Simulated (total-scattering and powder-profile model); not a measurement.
# How small crystallites broaden the lines of BrCl

BrCl, orthorhombic, space group Cmcm (No. 63); a = 7.878 Å, b = 4.928 Å and c = 7.811 Å (computed by DFT). The lines were simulated for Co Kα₁ and Kα₂ radiation with everything equal but the crystallites: large ones, ones of 50 nm and 5 nm, and ones with a microstrain of 0.2 %. The left panel shows the shape that the simulation gives one line, without its neighbours; the right one shows the widths of all lines. All widths are those of the Kα₁ line alone; the Kα₂ line beside it widens the peak that is measured.

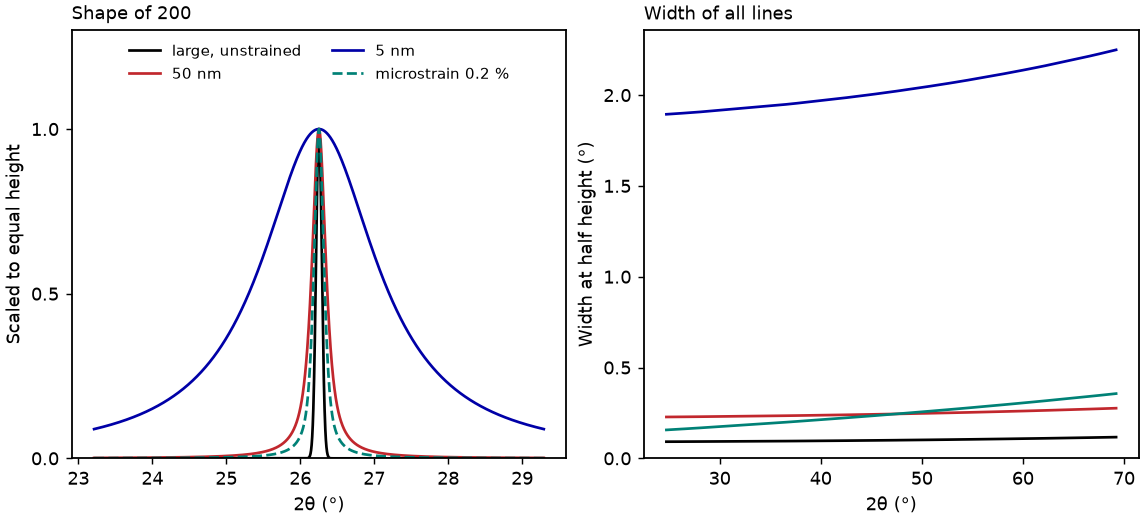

(200) at 26.3° is 0.092° wide for large, unstrained crystallites, which is the instrument's share, and 1.900° for crystallites of 5 nm. Scherrer's formula D = 0.9λ/(β cos θ), with the difference of 1.808° as β, gives 5.2 nm, close to the 5 nm put in. Microstrain, a spread of the lattice constants, broadens lines by 4ε tan θ and so acts most at high angles (0.156° to 0.356° wide over this range at 0.2 %), while the size broadens them by 1/cos θ, nearly evenly at low angles. That difference tells the two apart. The run says nothing on whether this crystal structure is the stable one.
